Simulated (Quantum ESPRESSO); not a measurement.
# Neighbours in Li₂FeS₂, shell by shell

Li₂FeS₂ (space group P3̄m1, No. 164); a = 3.676 Å and c = 5.960 Å. This is the relaxed structure, by LDA in Quantum ESPRESSO.

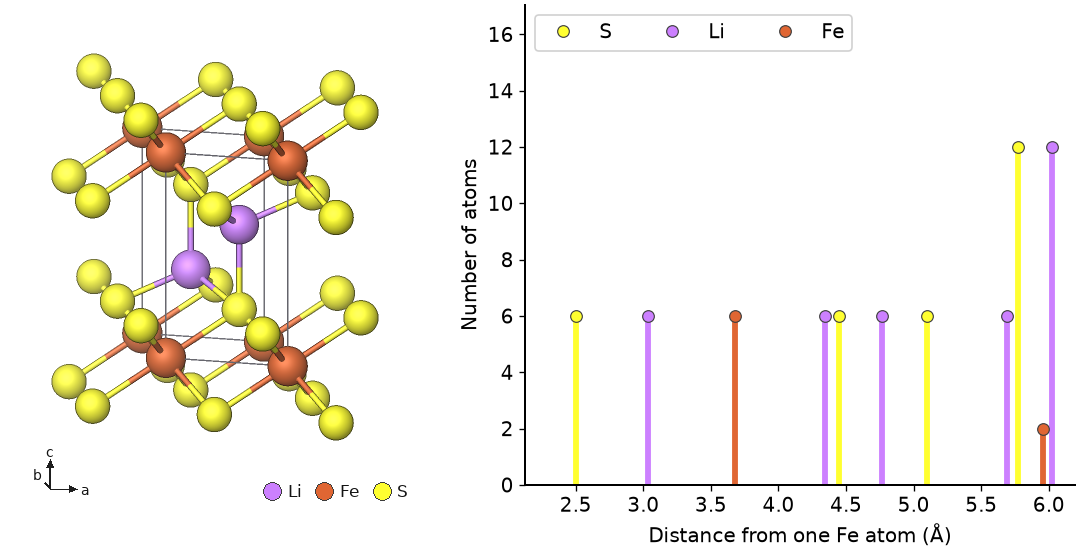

Counting outward from one Fe, the atoms come in shells: 6 S at 2.50 Å, 6 Li at 3.04 Å, 6 Fe at 3.68 Å and 6 Li at 4.34 Å. These are the distances at which a pair distribution function of the crystal peaks. The nearest other Fe atoms lie 3.68 Å away, 1.47 times as far as the first shell.

| distance (Å) | element | atoms |
| --- | --- | --- |
| 2.503 | S | 6 |
| 3.038 | Li | 6 |
| 3.676 | Fe | 6 |
| 4.342 | Li | 6 |
| 4.447 | S | 6 |
| 4.769 | Li | 6 |
| 5.097 | S | 6 |
| 5.689 | Li | 6 |
| 5.770 | S | 12 |
| 5.960 | Fe | 2 |
| 6.021 | Li | 12 |

Whether Li₂FeS₂ takes this structure at room conditions isn't tested here.

Cost of the run (Quantum ESPRESSO's pw.x, cell relaxation, LDA, spin-polarised, Li2FeS2, 5 atoms, k-mesh 9×9×4, cutoff 612.3 eV): 3.2 min of wall time on 8 MPI ranks of Arm Neoverse V1, shared host.

[This study's Quantum ESPRESSO runs used version 7.5.]
